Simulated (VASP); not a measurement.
# Electron bands of GaSb, by element

GaSb in the cubic space group F4̄3m; a = 6.118 Å. A TB-mBJ calculation by VASP (a plane-wave cutoff of 350 eV and 6 × 6 × 6 k-points). The size of the dots shows how much of each state lies on each element, as shares of the weight projected on atoms.

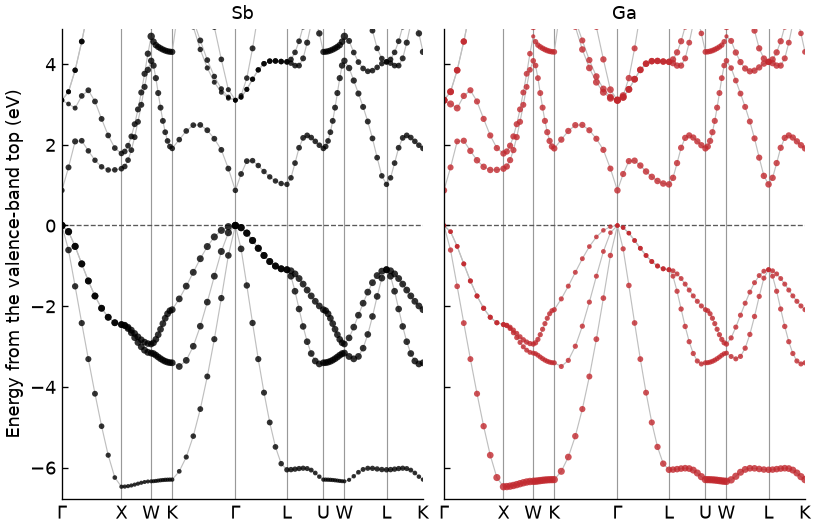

At the valence-band top, at Γ, 73 % of the weight lies on Sb and 27 % on Ga. At the conduction-band bottom, at Γ, 58 % of the weight lies on Ga and 42 % on Sb. Both band edges lie at Γ on this path. The smallest gap on the path, 0.87 eV, is a vertical one to within 0.01 eV. Spin–orbit coupling is left out; with Sb in the crystal it would split and shift some of these bands, gaps included.

Cost of the run (VASP, SCF and bands, TB-mBJ, GaSb, 2 atoms, k-mesh 6×6×6, cutoff 350 eV): 50 s of wall time on 4 MPI ranks of Intel Xeon Platinum 8488C (Sapphire Rapids), shared host.
